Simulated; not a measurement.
**Run report: CH₆LiNSi, geometry relaxation (part 1 of 2)**

System: CH₆LiNSi.
Method: RKS PBE-D4/def2-SVP.

Figures and captions count atoms from 1; the log counts them from 0 in places.

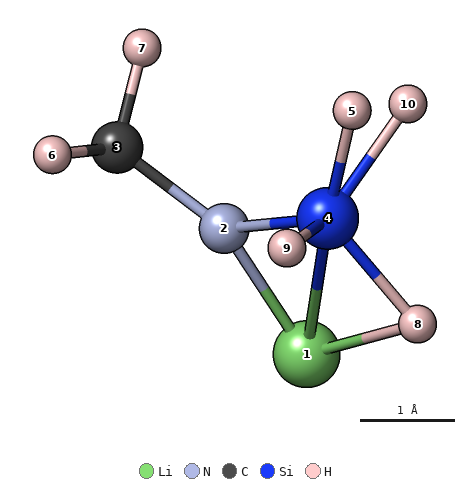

**Figure 1.** The starting structure (ball-and-stick view, seen at a tilt; atoms are numbered from 1 in the order of the input). Sticks mark near contacts. Bond lengths as drawn: C–H 1.10 Å, C–N 1.44 Å, H–Li 2.01 Å, H–Si 1.42 to 1.54 Å, Li–N 1.77 Å, Li–Si 2.47 Å and N–Si 1.68 Å.

### Key numbers

```csv
quantity,value
outcome,converged
total energy,−10693.3524 eV
mean-field energy,−10693.1705 eV
dispersion energy,−0.1819 eV
SCF solution under orbital rotations,stable
largest force (length of the vector) at the end,0.017 eV/Å
dipole moment,4.90 D
hardware,"2 threads of Arm Neoverse V2, 95 GiB of memory available, shared host"
wall time,74 s (CPU time 2.4 min)
peak memory,0.17 GiB
```

### The input
```yaml
crystal:
  periodic: [false, false, false]
  atoms:
    - {symbol: Li, position_ang: [-1.504873, -1.226352, -1.016130]}
    - {symbol: N, position_ang: [-0.393166, 0.015636, -0.431072]}
    - {symbol: C, position_ang: [0.066395, 1.370165, -0.604905]}
    - {symbol: Si, position_ang: [0.220790, -1.016585, 0.739929]}
    - {symbol: H, position_ang: [1.501722, -0.923786, 1.345736]}
    - {symbol: H, position_ang: [-0.089019, 1.999769, 0.285455]}
    - {symbol: H, position_ang: [1.138567, 1.437885, -0.848150]}
    - {symbol: H, position_ang: [-0.617360, -2.272064, 0.456144]}
    - {symbol: H, position_ang: [-0.006166, -0.707766, 2.191151]}
    - {symbol: H, position_ang: [1.650360, -1.465843, 0.653870]}
basis:
  gaussian: {orbitals: def2-SVP}
hamiltonian: {xc: pbe, dispersion: d4}
relax: {f_tol: 0.03, max_steps: 250}
```

Run as:
```bash
dft run in.yaml --threads 2 --pin off --events-out ev --progress --plain --max-ram 4352MiB
```

### The program's output
```
Functional definition: PBE
  name "PBE"
  cite "Perdew, Burke & Ernzerhof, Phys. Rev. Lett. 77, 3865 (1996) doi:10.1103/PhysRevLett.77.3865"
  parent pbe
  parameter kappa = 0.804
  parameter beta = 0.06672455060314922
  exchange = pbe_x(kappa = kappa, mu = beta*pi^2/3)
  correlation = pbe_c(beta = beta)
1010 factors; their error is unknown
mean field evaluation 1: about -10665.9541 eV, gradient 8.6e1 eV
mean field evaluation 2: about -10300.0864 eV, gradient 2.6e2 eV
mean field evaluation 4: about -10687.6579 eV, gradient 1.1e1 eV
mean field evaluation 8: about -10686.3483 eV, gradient 1.9e1 eV
mean field evaluation 16: about -10687.9353 eV, gradient 2.0e-3 eV
mean field -10687.93529915 eV, -392.7743777010 hartree, gradient 1.7e-5 eV, S^2 0.000000; 2 other end points of the search recorded, 0 dependent functions left out
the calculation of the forces begins
reference -10687.93534571 eV, -392.7743794120 hartree; 18, 18 occupied and 67, 67 virtual orbitals, 1010 factors
relax step   1: F+E_penalty+E_count = -10688.13241874 eV  Δ(F+E_penalty+E_count) = +0.000e0 eV  max|allowed force component| = 5.116e0 eV/Å  Δτ_max = 0.0000 Å  (115 SCF iters, accepted)
these checks for a lower state are left out or cut short: starts, cluster_reference, orbital_swaps, neighbouring_geometries, increment
1010 factors; their error is unknown
mean field evaluation 32: about -10688.7328 eV, gradient 1.0e1 eV
mean field -10689.07373795 eV, -392.8162145552 hartree, gradient 1.3e-5 eV, S^2 0.000000; 1 other end points of the search recorded, 0 dependent functions left out
[... from here on the field's lines of each further geometry are left out, up to the last ...]
relax step   2: F+E_penalty+E_count = -10689.27051868 eV  Δ(F+E_penalty+E_count) = -1.138e0 eV  max|allowed force component| = 2.632e0 eV/Å  Δτ_max = 0.1947 Å  (84 SCF iters, accepted)
relax step   3: F+E_penalty+E_count = -10690.11129980 eV  Δ(F+E_penalty+E_count) = -8.408e-1 eV  max|allowed force component| = 1.838e0 eV/Å  Δτ_max = 0.1945 Å  (78 SCF iters, accepted)
relax step   4: F+E_penalty+E_count = -10690.73070689 eV  Δ(F+E_penalty+E_count) = -6.194e-1 eV  max|allowed force component| = 1.555e0 eV/Å  Δτ_max = 0.1965 Å  (55 SCF iters, accepted)
relax step   5: F+E_penalty+E_count = -10691.21944760 eV  Δ(F+E_penalty+E_count) = -4.887e-1 eV  max|allowed force component| = 1.180e0 eV/Å  Δτ_max = 0.1950 Å  (31 SCF iters, accepted)
relax step   6: F+E_penalty+E_count = -10691.68768387 eV  Δ(F+E_penalty+E_count) = -4.682e-1 eV  max|allowed force component| = 8.339e-1 eV/Å  Δτ_max = 0.1930 Å  (32 SCF iters, accepted)
relax step   7: F+E_penalty+E_count = -10692.22668358 eV  Δ(F+E_penalty+E_count) = -5.390e-1 eV  max|allowed force component| = 1.192e0 eV/Å  Δτ_max = 0.1904 Å  (33 SCF iters, accepted)
relax step   8: F+E_penalty+E_count = -10692.66732458 eV  Δ(F+E_penalty+E_count) = -4.406e-1 eV  max|allowed force component| = 7.350e-1 eV/Å  Δτ_max = 0.1945 Å  (31 SCF iters, accepted)
relax step   9: F+E_penalty+E_count = -10692.99696761 eV  Δ(F+E_penalty+E_count) = -3.296e-1 eV  max|allowed force component| = 8.140e-1 eV/Å  Δτ_max = 0.1956 Å  (31 SCF iters, accepted)
relax step  10: F+E_penalty+E_count = -10693.03059937 eV  Δ(F+E_penalty+E_count) = -3.363e-2 eV  max|allowed force component| = 1.718e0 eV/Å  Δτ_max = 0.1944 Å  (36 SCF iters, accepted)
relax step  11: F+E_penalty+E_count = -10693.13149681 eV  Δ(F+E_penalty+E_count) = -1.009e-1 eV  max|allowed force component| = 1.160e0 eV/Å  Δτ_max = 0.1926 Å  (30 SCF iters, accepted)
relax step  12: F+E_penalty+E_count = -10693.11792353 eV  Δ(F+E_penalty+E_count) = +1.357e-2 eV  max|allowed force component| = 1.466e0 eV/Å  Δτ_max = 0.1974 Å  (30 SCF iters, rejected (line search))
relax step  13: F+E_penalty+E_count = -10693.20666054 eV  Δ(F+E_penalty+E_count) = -7.516e-2 eV  max|allowed force component| = 4.123e-1 eV/Å  Δτ_max = 0.0968 Å  (30 SCF iters, accepted)
relax step  14: F+E_penalty+E_count = -10693.23354365 eV  Δ(F+E_penalty+E_count) = -2.688e-2 eV  max|allowed force component| = 1.269e-1 eV/Å  Δτ_max = 0.0968 Å  (30 SCF iters, accepted)
relax step  15: F+E_penalty+E_count = -10693.24965456 eV  Δ(F+E_penalty+E_count) = -1.611e-2 eV  max|allowed force component| = 9.243e-2 eV/Å  Δτ_max = 0.1500 Å  (30 SCF iters, accepted)
relax step  16: F+E_penalty+E_count = -10693.25631472 eV  Δ(F+E_penalty+E_count) = -6.660e-3 eV  max|allowed force component| = 2.870e-1 eV/Å  Δτ_max = 0.1951 Å  (30 SCF iters, accepted)
relax step  17: F+E_penalty+E_count = -10693.25605362 eV  Δ(F+E_penalty+E_count) = +2.611e-4 eV  max|allowed force component| = 2.234e-1 eV/Å  Δτ_max = 0.1121 Å  (30 SCF iters, rejected (line search))
relax step  18: F+E_penalty+E_count = -10693.26350328 eV  Δ(F+E_penalty+E_count) = -7.189e-3 eV  max|allowed force component| = 3.332e-2 eV/Å  Δτ_max = 0.0552 Å  (31 SCF iters, accepted)
relax step  19: F+E_penalty+E_count = -10693.26769896 eV  Δ(F+E_penalty+E_count) = -4.196e-3 eV  max|allowed force component| = 6.700e-2 eV/Å  Δτ_max = 0.0999 Å  (30 SCF iters, accepted)
relax step  20: F+E_penalty+E_count = -10693.26940309 eV  Δ(F+E_penalty+E_count) = -1.704e-3 eV  max|allowed force component| = 1.718e-1 eV/Å  Δτ_max = 0.1427 Å  (30 SCF iters, accepted)
relax step  21: F+E_penalty+E_count = -10693.27104284 eV  Δ(F+E_penalty+E_count) = -1.640e-3 eV  max|allowed force component| = 1.037e-1 eV/Å  Δτ_max = 0.0597 Å  (30 SCF iters, accepted)
relax step  22: F+E_penalty+E_count = -10693.27321067 eV  Δ(F+E_penalty+E_count) = -2.168e-3 eV  max|allowed force component| = 6.835e-2 eV/Å  Δτ_max = 0.0221 Å  (32 SCF iters, accepted)
relax step  23: F+E_penalty+E_count = -10693.27560546 eV  Δ(F+E_penalty+E_count) = -2.395e-3 eV  max|allowed force component| = 1.201e-1 eV/Å  Δτ_max = 0.1787 Å  (30 SCF iters, accepted)
relax step  24: F+E_penalty+E_count = -10693.27905115 eV  Δ(F+E_penalty+E_count) = -3.446e-3 eV  max|allowed force component| = 1.657e-1 eV/Å  Δτ_max = 0.1291 Å  (30 SCF iters, accepted)
relax step  25: F+E_penalty+E_count = -10693.28169530 eV  Δ(F+E_penalty+E_count) = -2.644e-3 eV  max|allowed force component| = 1.265e-1 eV/Å  Δτ_max = 0.0376 Å  (31 SCF iters, accepted)
relax step  26: F+E_penalty+E_count = -10693.28551826 eV  Δ(F+E_penalty+E_count) = -3.823e-3 eV  max|allowed force component| = 4.259e-2 eV/Å  Δτ_max = 0.0830 Å  (31 SCF iters, accepted)
relax step  27: F+E_penalty+E_count = -10693.29194628 eV  Δ(F+E_penalty+E_count) = -6.428e-3 eV  max|allowed force component| = 1.341e-1 eV/Å  Δτ_max = 0.1953 Å  (29 SCF iters, accepted)
relax step  28: F+E_penalty+E_count = -10693.29273562 eV  Δ(F+E_penalty+E_count) = -7.893e-4 eV  max|allowed force component| = 5.336e-1 eV/Å  Δτ_max = 0.1916 Å  (29 SCF iters, accepted)
relax step  29: F+E_penalty+E_count = -10693.30141186 eV  Δ(F+E_penalty+E_count) = -8.676e-3 eV  max|allowed force component| = 4.552e-1 eV/Å  Δτ_max = 0.1844 Å  (30 SCF iters, accepted)
relax step  30: F+E_penalty+E_count = -10693.32987050 eV  Δ(F+E_penalty+E_count) = -2.846e-2 eV  max|allowed force component| = 2.652e-1 eV/Å  Δτ_max = 0.1301 Å  (28 SCF iters, accepted)
relax step  31: F+E_penalty+E_count = -10693.32200772 eV  Δ(F+E_penalty+E_count) = +7.863e-3 eV  max|allowed force component| = 2.589e-1 eV/Å  Δτ_max = 0.1000 Å  (30 SCF iters, rejected (line search))
relax step  32: F+E_penalty+E_count = -10693.34341800 eV  Δ(F+E_penalty+E_count) = -1.355e-2 eV  max|allowed force component| = 1.246e-1 eV/Å  Δτ_max = 0.0500 Å  (30 SCF iters, accepted)
relax step  33: F+E_penalty+E_count = -10693.34341773 eV  Δ(F+E_penalty+E_count) = +2.784e-7 eV  max|allowed force component| = 3.154e-1 eV/Å  Δτ_max = 0.1000 Å  (28 SCF iters, rejected (line search))
relax step  34: F+E_penalty+E_count = -10693.34738205 eV  Δ(F+E_penalty+E_count) = -3.964e-3 eV  max|allowed force component| = 7.531e-2 eV/Å  Δτ_max = 0.0488 Å  (30 SCF iters, accepted)
relax step  35: F+E_penalty+E_count = -10693.34898298 eV  Δ(F+E_penalty+E_count) = -1.601e-3 eV  max|allowed force component| = 4.807e-2 eV/Å  Δτ_max = 0.0500 Å  (30 SCF iters, accepted)
relax step  36: F+E_penalty+E_count = -10693.35075722 eV  Δ(F+E_penalty+E_count) = -1.774e-3 eV  max|allowed force component| = 6.203e-2 eV/Å  Δτ_max = 0.0473 Å  (30 SCF iters, accepted)
relax step  37: F+E_penalty+E_count = -10693.35135999 eV  Δ(F+E_penalty+E_count) = -6.028e-4 eV  max|allowed force component| = 3.786e-2 eV/Å  Δτ_max = 0.0299 Å  (30 SCF iters, accepted)
relax step  38: F+E_penalty+E_count = -10693.35175455 eV  Δ(F+E_penalty+E_count) = -3.946e-4 eV  max|allowed force component| = 4.202e-2 eV/Å  Δτ_max = 0.0133 Å  (32 SCF iters, accepted)
relax step  39: F+E_penalty+E_count = -10693.35210048 eV  Δ(F+E_penalty+E_count) = -3.459e-4 eV  max|allowed force component| = 2.592e-2 eV/Å  Δτ_max = 0.0289 Å  (32 SCF iters, accepted)
the calculation of the forces begins
reference -10693.17048722 eV, -392.9667673139 hartree; 18, 18 occupied and 67, 67 virtual orbitals, 1010 factors
relax step  40: F+E_penalty+E_count = -10693.35234807 eV  Δ(F+E_penalty+E_count) = -2.476e-4 eV  max|allowed force component| = 1.408e-2 eV/Å  Δτ_max = 0.0424 Å  (30 SCF iters, accepted)
```

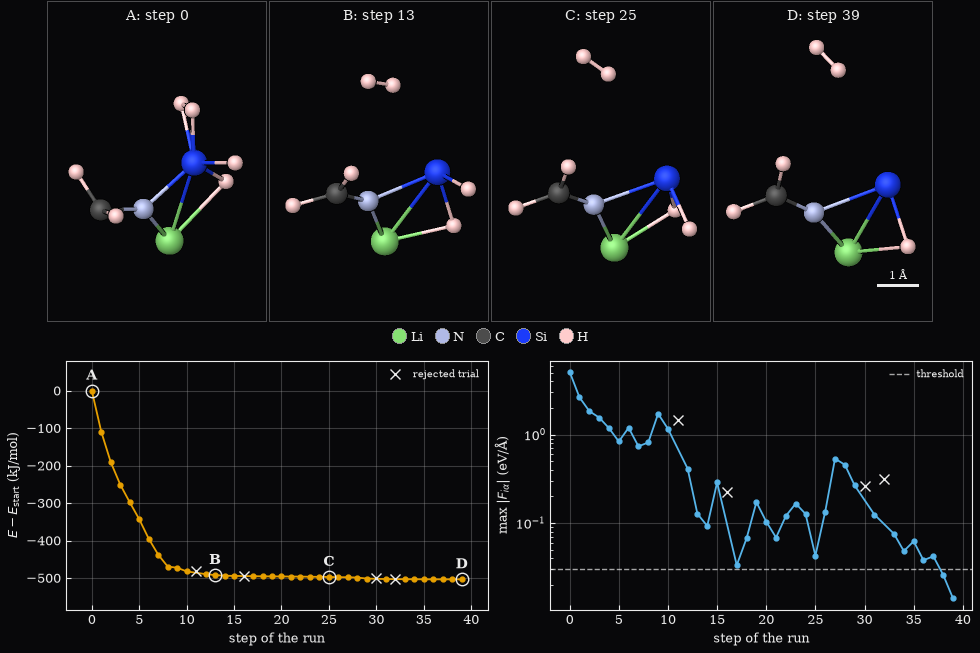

**Figure 2.** Frames of the relaxation (ball-and-stick view, seen at a tilt) above the curves, on which the letters mark them (the first geometry is step 0 here and step 1 in the log).

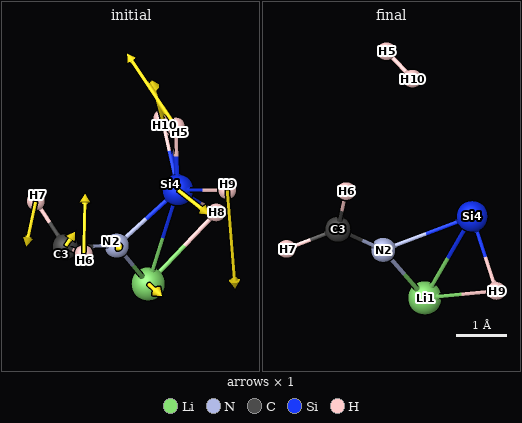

**Figure 3.** Before (left) and after (right) the relaxation, at one scale (ball-and-stick view, seen at a tilt). The yellow arrows give the displacements, at true length. After 39 geometry steps the energy has fallen by 503.6 kJ/mol. Largest force component: 5.1 eV/Å at the start, 0.014 eV/Å at the end. The line search rejected the trial steps at points 11, 16, 30, 32 (counted from 0) and went back. The largest move after the best rigid fit is that of H9, 2.27 Å. By element the largest moves are H 2.27 Å, Si 0.91 Å, Li 0.50 Å, C 0.43 Å, N 0.22 Å. Among the contacts that change: Si4–H5 1.420 → 3.780 Å, Li1–H9 3.578 → 1.971 Å, Si4–H10 1.501 → 3.061 Å, N2–Si4 1.677 → 1.933 Å. Bonds break: Si4–H10 (1.50 → 3.06 Å), Si4–H5 (1.42 → 3.78 Å). Among the angles that change: Li1–Si4–H9 126.8° → 54.2°, N2–Si4–H9 119.5° → 87.0°, H8–Si4–H9 105.3° → 85.4°. (Atoms are counted from 1 in the order of the input.)

```
1010 factors; their error is unknown
mean field -10693.17043775 eV, -392.9667654962 hartree, gradient 1.5e-5 eV, S^2 0.000000; 1 other end points of the search recorded, 0 dependent functions left out
the calculation of the forces begins
reference -10693.17048722 eV, -392.9667673139 hartree; 18, 18 occupied and 67, 67 virtual orbitals, 1010 factors
Total energy: -10693.35239753 eV, -392.9734523948 hartree
Atom 0 at    -1.772861    -1.219892    -0.716962 Å, force     0.002768    -0.000731     0.009080 eV/Å
Atom 1 at    -0.520060     0.083095    -0.243770 Å, force     0.009360     0.005519     0.005070 eV/Å
Atom 2 at     0.200120     1.131139    -0.318162 Å, force    -0.008725    -0.000764     0.003287 eV/Å
Atom 3 at    -0.425643    -1.093945     1.286589 Å, force    -0.002515     0.009793    -0.006802 eV/Å
Atom 4 at     3.303815    -0.679450     0.830506 Å, force    -0.013668    -0.004450     0.009072 eV/Å
Atom 5 at     0.923374     1.434365     0.479429 Å, force    -0.007678     0.001694    -0.006898 eV/Å
Atom 6 at     0.141133     1.810107    -1.201341 Å, force     0.005900    -0.008131     0.005656 eV/Å
Atom 7 at    -0.479018    -2.311023     0.250953 Å, force    -0.001819    -0.005872    -0.007148 eV/Å
Atom 8 at    -2.022334    -1.148762     1.236636 Å, force     0.002300     0.000155    -0.001935 eV/Å
Atom 9 at     2.618724    -0.794574     1.168150 Å, force     0.014077     0.002787    -0.009383 eV/Å
Dipole moment:    -0.516037     0.098587    -0.874205 e Å
```

### Trajectory as extended XYZ (Å, eV, eV/Å), 21 of the 40 frames kept, from step=1 to step=40
```
10
Properties=species:S:1:pos:R:3:forces:R:3 step=1 energy=-10688.13242
Li   -1.5049   -1.2264   -1.0161   -0.4986  -0.3773  -0.4367
N    -0.3932    0.0156   -0.4311    0.5198   0.9431  -0.9406
C     0.0664    1.3702   -0.6049    0.2927  -1.3308   1.3261
Si    0.2208   -1.0166    0.7399   -5.1155   0.5961  -1.3072
H     1.5017   -0.9238    1.3457    4.3843   1.7027   3.3668
H    -0.0890    1.9998    0.2855   -0.3836   0.4798   0.3430
H     1.1386    1.4379   -0.8481    0.2576   0.1824  -0.9097
H    -0.6174   -2.2721    0.4561   -0.6229  -0.9516  -0.1007
H    -0.0062   -0.7078    2.1912   -0.0138   0.0158   0.1905
H     1.6504   -1.4658    0.6539    1.1800  -1.2603  -1.5314
10
Properties=species:S:1:pos:R:3:forces:R:3 step=3 energy=-10690.11130
Li   -1.5374   -1.2445   -1.1336   -0.0110  -0.2082  -0.1122
N    -0.3273   -0.0236   -0.5025    0.4625   1.8380  -0.4440
C     0.1587    1.2907   -0.4329    1.5027  -1.4103  -0.5129
Si    0.1337   -1.0520    0.7644   -0.6322  -1.1140   0.3755
H     1.7311   -0.7331    1.4579    1.3610   1.0195   0.2130
H    -0.0400    1.9629    0.4344    0.1052  -0.2389  -0.0589
H     1.0698    1.5536   -1.1261   -1.7071  -0.0249   0.7403
H    -0.7801   -2.3533    0.4575   -0.5851   0.1316  -0.2193
H    -0.0834   -0.7115    2.2157   -0.1709  -0.0813  -0.0547
H     1.6422   -1.4782    0.6371   -0.3250   0.0885   0.0731
10
Properties=species:S:1:pos:R:3:forces:R:3 step=5 energy=-10691.21945
Li   -1.5094   -1.2672   -1.1706    0.1907  -0.0196  -0.0140
N    -0.2593   -0.0447   -0.5026   -0.0178  -0.0423  -0.0884
C     0.2907    1.1561   -0.3301    1.1804   0.5107  -1.1078
Si    0.0743   -1.1623    0.7873   -0.2913  -0.8289   0.2388
H     1.9409   -0.4315    1.3528    0.1552   0.4112  -0.5394
H     0.0338    1.8649    0.4950    0.3351  -0.4205   0.1438
H     0.9524    1.6022   -1.1876   -1.1333  -0.3480   1.0428
H    -1.0093   -2.3147    0.3871   -0.3576   0.3456  -0.1061
H    -0.1563   -0.7617    2.2158   -0.2017  -0.0700   0.0484
H     1.6095   -1.4301    0.7251    0.1403   0.4618   0.3818
```
